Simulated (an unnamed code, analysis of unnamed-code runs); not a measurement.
# Does V_K go to the (111) surface of K2Te?, part 2 of 3

Question: does neutral V_K prefer the (111) surface of K2Te or the inside, and by how much? The same defect is put at one site in each of several layers from the top towards the middle of one slab. Model: a cell of 36 host atoms with 1 K taken out.

unnamed code; plane-wave PAW DFT, PBE; a slab with vacuum, neutral defects.

So far. Step 2 (The clean slab): On a dense mesh the slab's energy differs by under 1 meV an atom, so the sampling is kept; the layers are compared at one sampling, where most of this error should cancel, which was not tested. Step 3 (Does the supercell reconstruct?): Atoms end at most 0.01 Å from the small cell's positions, so the small cell's structure is at least a local minimum.

### Step 4. The defect, layer by layer

Level of this step: plane-wave PAW DFT, PBE, periodic cell with vacuum; relaxation of a neutral defect in a slab (unnamed code).

Each layer's defect is relaxed from random displacements. Layer 1 is shown in full.

File layer1_M1.relax/input.yaml:

```yaml
crystal:
  lattice:
    - [11.571628, 0.0, 0.0]
    - [5.785814, 10.021324, 0.0]
    - [0.0, 0.0, 25.0]
  atoms:
    - { symbol: K, position: [0.16717005, 0.16626694, 0.35776306] }
    - { symbol: K, position: [0.00031567, -0.00012244, 0.5486498] }
    - { symbol: K, position: [0.333527, 0.33319265, 0.45165754] }
    - { symbol: K, position: [0.16707699, 0.16635907, 0.64252077] }
    - { symbol: K, position: [0.00069352, -0.00056619, 0.26383378] }
    - { symbol: Te, position: [0.00035691, -0.00041195, 0.69228782] }
    - { symbol: Te, position: [0.33387209, 0.33304804, 0.30806503] }
    - { symbol: Te, position: [0.16693938, 0.1665045, 0.50014157] }
    - { symbol: K, position: [0.167102, 0.66658332, 0.35766072] }
    - { symbol: K, position: [0.00029077, 0.49969395, 0.54873314] }
    - { symbol: K, position: [0.33385488, 0.83287231, 0.73600798] }
    - { symbol: K, position: [0.33351969, 0.83325823, 0.45166838] }
    - { symbol: K, position: [0.16686479, 0.66637314, 0.6426037] }
    - { symbol: K, position: [0.00083246, 0.49921083, 0.26407838] }
    - { symbol: Te, position: [0.00048332, 0.4995363, 0.69241752] }
    - { symbol: Te, position: [0.3338198, 0.83309352, 0.30796575] }
    - { symbol: Te, position: [0.16699884, 0.66638554, 0.50015443] }
    - { symbol: K, position: [0.66760943, 0.16587831, 0.35770651] }
    - { symbol: K, position: [0.5005737, -0.00042927, 0.54857537] }
    - { symbol: K, position: [0.83381428, 0.33261053, 0.73627388] }
    - { symbol: K, position: [0.83351097, 0.3333569, 0.45162695] }
    - { symbol: K, position: [0.66676157, 0.1663614, 0.64247391] }
    - { symbol: K, position: [0.50042695, -0.00012817, 0.26423344] }
    - { symbol: Te, position: [0.50046928, -0.0004012, 0.69223991] }
    - { symbol: Te, position: [0.83398288, 0.33282516, 0.30797473] }
    - { symbol: Te, position: [0.6670552, 0.16639947, 0.50007092] }
    - { symbol: K, position: [0.66722484, 0.66639871, 0.35754208] }
    - { symbol: K, position: [0.50026724, 0.49994881, 0.54863833] }
    - { symbol: K, position: [0.83395566, 0.8328881, 0.73633631] }
    - { symbol: K, position: [0.83390464, 0.83295222, 0.4516796] }
    - { symbol: K, position: [0.66725539, 0.66629258, 0.64263546] }
    - { symbol: K, position: [0.50070847, 0.49938254, 0.26432815] }
    - { symbol: Te, position: [0.50040242, 0.49955424, 0.69230214] }
    - { symbol: Te, position: [0.83400382, 0.83283234, 0.30790639] }
    - { symbol: Te, position: [0.66703953, 0.66650144, 0.50011459] }
basis:
  ecutwfc: 420
  xc_grid: 2
hamiltonian:
  xc: pbe
kpoints:
  mp_grid: { grid: [2, 2, 1] }
magnetization:
  spin_polarized: true
  initial_magnetization: 1
  spin_locking: { lock_magnetization: hard }
scf:
  occupations: { method: fermi_dirac, width: 0.01 }
  max_iter: 80
output:
  forces: true
relax:
  f_tol: 0.03
  max_steps: 90
  random_displacement: { amplitude: 0.05, seed: 2743 }
```

Command:

```console
dft run input.yaml --threads 8 --pin off --max-ram 15073MiB --backend cpu --events-out ev --progress --plain --runs-dir out
```

Numbers of over 12 decimals in the logs are rounded to 6 here.

The log of the run:

```text
[...]
Crystal: 35 atoms, lattice volume = 2899.076 Å³
Basis set: ecut = 420 eV, 56585 PW (Γ), exchange–correlation on 160×160×360 points (8 copies of the dense FFT grid, shifted against one another)
Bands: 240, of which v1, the nominal top of the filled ones, is band 200 counted from 1 (199 counted from 0)
Symmetry: 1 space group operations
k-points: 4
[...]
Starting moments: Σ|m| = 1 μB on 35 of 35 sites
[...]
SCF iter   1: F=—  HF=-119170.783547 eV  |F-HF|=—  |Δ(HF+E_count)|=         —  Δρ=7.81e-3 (↑7.81e-3 ↓7.36e-3)  dr2=2.94e1  dr2_m=5.47e-2  M=1.000 μB ∫|m|=1.029 μB  β_m=0.30  ethr=3.10e-3  ⟨swp⟩=7.8  Hψ=8672  notcnv=0  defer=160
[...]
spin=Collinear: Resta preconditioning applied to the charge; magnetization (m = ρ↑ − ρ↓) channel mixes plain (no charge-response kernel on spin).
SCF iter   2: F=—  HF=-119163.439621 eV  |F-HF|=—  |Δ(HF+E_count)|=    7.34e0  Δρ=4.46e-3 (↑4.46e-3 ↓4.35e-3)  dr2=9.24e0  dr2_m=3.58e-2  M=1.000 μB ∫|m|=1.023 μB  β_m=0.47  ethr=3.10e-3  ⟨swp⟩=3.0  Hψ=2610  notcnv=0  defer=262
[...]
SCF iter  25: F=-119161.231187 eV  HF=-119161.231187 eV  |F-HF|=5.12e-8  |Δ(HF+E_count)|=   4.00e-7  Δρ=1.38e-6 (↑1.38e-6 ↓1.37e-6)  dr2=6.70e-7  dr2_m=4.71e-9  M=1.000 μB ∫|m|=1.064 μB  ethr=6.90e-10  ⟨swp⟩=3.0  Hψ=3920  notcnv=0
SCF 1 converged in 25 iterations: F = -119161.231187 eV  dr2 = 6.70e-7
[...]
relax step   1: F+E_penalty+E_count = -119161.23118672 eV  Δ(F+E_penalty+E_count) = +0.000e0 eV  max|allowed force component| = 2.342e-1 eV/Å  Δτ_max = 0.0000 Å  (25 SCF iters, dr2 threshold 2.25e-5 eV, accepted)
[...]
relax step   2: F+E_penalty+E_count = -119161.38216138 eV  Δ(F+E_penalty+E_count) = -1.510e-1 eV  max|allowed force component| = 8.484e-2 eV/Å  Δτ_max = 0.1398 Å  (20 SCF iters, dr2 threshold 3.43e-6 eV, accepted)
[...]
relax step   3: F+E_penalty+E_count = -119161.42807841 eV  Δ(F+E_penalty+E_count) = -4.592e-2 eV  max|allowed force component| = 2.288e-2 eV/Å  Δτ_max = 0.1211 Å  (14 SCF iters, accepted)
SCF converged after 14 iterations
Stability checked in part: among states of this total moment the steps that led to this state did not find it unstable. No probe was made; neither looks for a lower state of another moment (fixed_total_moment; see scf.lower_state_search)
Magnetization: 1.0000 μB (200.0000 up, 199.0000 down)
Absolute magnetization: 1.0642 μB (∫|ρ↑−ρ↓|, with the PAW one-centre terms)
[...]
Per-site moments (μB) at R_I (Å): [(-1.0603651980047714e-5, 1.468346), (2.758534935068556e-5, 1.465835), (1.6354821258282178e-5, 1.465933), [... 32 left out ...]
Free energy (F): -119161.428078 eV
[...]
Internal energy: -119161.421411 eV  (E = F + TS)
E sigma→0 (E₀):  -119161.424744 eV
Entropy (-TS):   -0.006668 eV (-0.191 meV/atom)
Fermi energy:    -0.148661 (↑ 0.865052, ↓ -0.148784) eV
[...]
--- Forces (eV/Å), atoms counted from 1 ---
  atom   1  K     -0.00480282    -0.00298705    -0.00181297
  atom   2  K      0.00325706     0.00238423     0.01742173
  atom   3  K     -0.00102390    -0.00468071    -0.00206406
  atom   4  K      0.00189873     0.00780790     0.00279878
  atom   5  K     -0.00133288    -0.00088888    -0.00182935
  atom   6  Te     0.00171287    -0.00305249     0.00528045
  atom   7  Te    -0.00138122     0.00070071     0.00197482
  atom   8  Te    -0.00239497     0.00402446     0.00252592
  atom   9  K      0.00364850    -0.00126749    -0.00489955
  atom  10  K      0.00764714    -0.00234827     0.00250996
  atom  11  K     -0.00746596    -0.00174985    -0.00472566
  atom  12  K     -0.00695050    -0.00104027    -0.00731653
  atom  13  K     -0.00323565    -0.00049722     0.01008730
  atom  14  K      0.00308263    -0.00198196     0.00334515
[...]
atom  31  K      0.00197062    -0.00090082     0.00722973
  atom  32  K     -0.00265694    -0.00288288     0.00240264
  atom  33  Te     0.02166740     0.00873311    -0.01006022
  atom  34  Te    -0.00471548     0.00119879    -0.00277765
  atom  35  Te     0.00376485     0.00512790    -0.00616449
  max |Σ_I F_I| component: 7.79e-6 eV/Å
--- Relaxed structure (3 steps of the walk, 3 accepted, 0 SCFs on fresh bases) ---
  F+E_penalty+E_count = -119161.42807841 eV   max|allowed force component| = 2.288e-2 eV/Å
  atoms:
    - { symbol: K, position: [0.166894, 0.166746, 0.357974] }
    - { symbol: K, position: [1.0577426446637121e-5, -0.000491, 0.551382] }
    - { symbol: K, position: [0.333389, 0.333391, 0.451944] }
    - { symbol: K, position: [0.173546, 0.172136, 0.646245] }
    - { symbol: K, position: [0.000256, -0.000316, 0.263579] }
    - { symbol: Te, position: [0.000251, -0.000417, 0.693523] }
    - { symbol: Te, position: [0.333345, 0.333265, 0.308389] }
    - { symbol: Te, position: [0.167101, 0.166176, 0.501050] }
    - { symbol: K, position: [0.166559, 0.666442, 0.358210] }
    - { symbol: K, position: [-0.001227, 0.500028, 0.545987] }
    - { symbol: K, position: [0.331265, 0.834709, 0.738918] }
    - { symbol: K, position: [0.331509, 0.834161, 0.451561] }
    - { symbol: K, position: [0.173610, 0.653294, 0.646185] }
    - { symbol: K, position: [0.000256, 0.499687, 0.263706] }
    - { symbol: Te, position: [-0.015390, 0.507368, 0.689076] }
    - { symbol: Te, position: [0.332699, 0.833308, 0.307926] }
    - { symbol: Te, position: [0.167077, 0.666024, 0.501221] }
    - { symbol: K, position: [0.666556, 0.166504, 0.357904] }
    - { symbol: K, position: [0.500860, -0.001643, 0.545861] }
    - { symbol: K, position: [0.835219, 0.330034, 0.738898] }
[...]
- { symbol: Te, position: [0.508130, -0.015639, 0.689123] }
    - { symbol: Te, position: [0.833616, 0.332322, 0.307740] }
    - { symbol: Te, position: [0.666674, 0.166588, 0.500981] }
[...]
- { symbol: K, position: [0.500819, 0.500013, 0.546065] }
    - { symbol: K, position: [0.834644, 0.834235, 0.738824] }
    - { symbol: K, position: [0.834540, 0.834078, 0.451687] }
    - { symbol: K, position: [0.666492, 0.666401, 0.636872] }
    - { symbol: K, position: [0.499706, 0.499882, 0.263757] }
    - { symbol: Te, position: [0.507879, 0.507455, 0.689523] }
    - { symbol: Te, position: [0.834030, 0.833238, 0.308058] }
    - { symbol: Te, position: [0.666779, 0.666004, 0.496954] }
```

Run time: 5.7 min. Hardware: 8 threads of Arm Neoverse V1, shared host; peak memory 11 GiB.

The steps of the relaxation:

```
step  energy less that of the first step (eV)  largest force component (eV/Å)
   1                                   0.0000                          0.2342
   2                                  -0.1510                          0.0848
   3                                  -0.1969                          0.0229
```

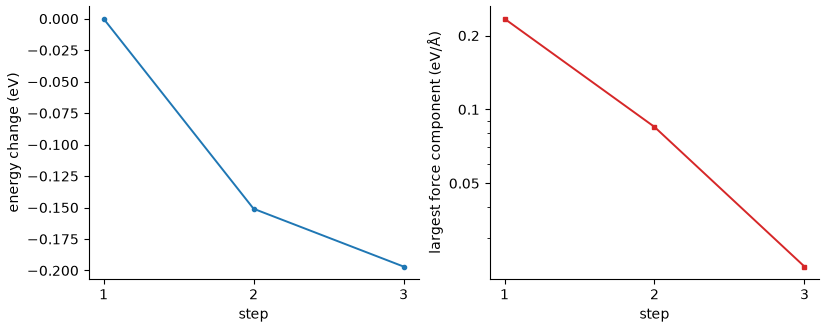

Energy and largest force along the relaxation.

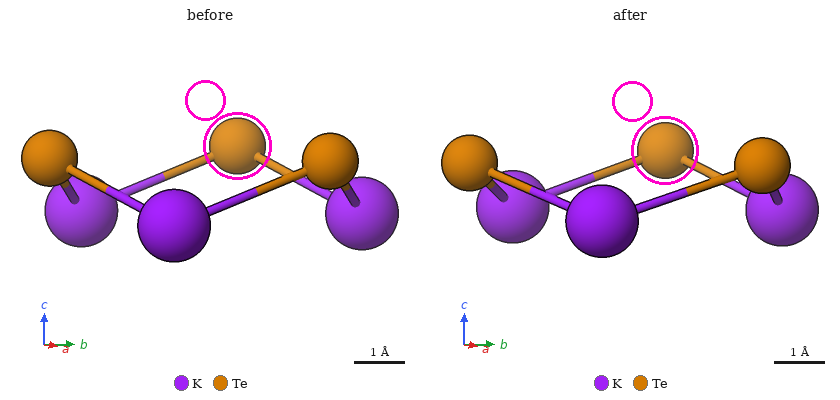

Before and after: the atoms that start within 5 Å of the centre. Te15, which moves most, is ringed if it is among them. A ring with no atom in it marks the empty centre.

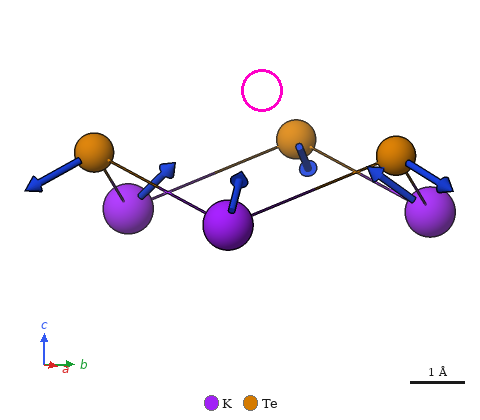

Displacements in the relaxation from the typed sites near the centre, exaggerated, the mean shift taken out; the longest in the cell stands for 0.18 Å. A ring marks the centre wherever it is empty.

The atoms that moved most (Å, from the sites as typed, ahead of the random displacement, the mean shift of all atoms taken out):

| atom | dx | dy | dz | length |
| --- | --- | --- | --- | --- |
| Te15 | -0.135 | 0.078 | -0.082 | 0.177 |
| Te24 | 0.004 | -0.153 | -0.077 | 0.171 |
| Te33 | 0.135 | 0.079 | -0.068 | 0.171 |
| K13 | 0.006 | -0.131 | 0.091 | 0.160 |
| K4 | 0.111 | 0.058 | 0.094 | 0.157 |
| K22 | -0.106 | 0.064 | 0.097 | 0.157 |
| K31 | -0.005 | 0.001 | -0.143 | 0.143 |
| Te35 | -0.003 | -0.005 | -0.078 | 0.078 |

Final coordinates:

```xyz
35
Lattice="11.5716 0.0000 0.0000 5.7858 10.0213 0.0000 0.0000 0.0000 25.0000" Properties=species:S:1:pos:R:3
K     2.8960    1.6710    8.9494
K    -0.0027   -0.0049   13.7845
K     5.7868    3.3410   11.2986
K     3.0042    1.7250   16.1561
K     0.0011   -0.0032    6.5895
Te    0.0005   -0.0042   17.3381
Te    5.7856    3.3398    7.7097
Te    2.8951    1.6653   12.5262
K     5.7833    6.6786    8.9552
K     2.8789    5.0109   13.6497
K     8.6628    8.3649   18.4730
K     8.6624    8.3594   11.2890
K     5.7888    6.5469   16.1546
K     2.8941    5.0075    6.5927
Te    2.7574    5.0845   17.2269
Te    8.6712    8.3509    7.6982
Te    5.7868    6.6744   12.5305
K     8.6765    1.6686    8.9476
K     5.7863   -0.0165   13.6465
K    11.5744    3.3074   18.4725
K    11.5729    3.3179   11.2858
K     8.5694    1.7313   16.1576
K     5.7875    0.0005    6.6043
Te    5.7894   -0.1567   17.2281
Te   11.5690    3.3303    7.6935
Te    8.6783    1.6694   12.5245
K    11.5717    6.6756    8.9085
K     8.6883    5.0108   13.6516
K    14.4849    8.3601   18.4706
K    14.4828    8.3586   11.2922
K    11.5681    6.6782   15.9218
K     8.6746    5.0095    6.5939
Te    8.8130    5.0854   17.2381
Te   14.4720    8.3501    7.7014
Te   11.5691    6.6742   12.4238
```

Neighbours of the ideal centre at the end:

```
atom  distance (Å)
Te24         3.686
Te33         3.686
Te15         3.694
 K22         3.921
 K13         3.925
  K4         3.926
 K11         5.778
 K29         5.782
 K20         5.786
 K28         5.819
 K19         5.823
 K10         5.825
```

All relaxations:

```
layer  depth (Å)  moment (μB)        outcome  structures computed  largest displacement from the input (Å)     time
    1       0.00            1      converged                    3                                     0.18  5.7 min
    2       2.35            1  not converged                    2                                        -   12 min
    3       4.69            1      converged                    4                                     0.42   14 min
```

The relaxation ends 5.6 meV an atom lower than the displaced start, with a largest force component of 0.023 eV/Å.

(Continued in part 3 of 3.)

[Logs are printed without paths, hosts, clocks, repeated set-up lines and the standing remarks that a program may print on its own settings, such as how far it seeks lower states.]

[Hosts, paths, dates, database ids (printed as entryN), source tags and the programs' standing remarks are cut or masked in the printed files.]

[Maps of the electrostatic potential energy from the unnamed code leave out the sawtooth potential of an applied field or a dipole correction, so their vacuum need not be flat.]
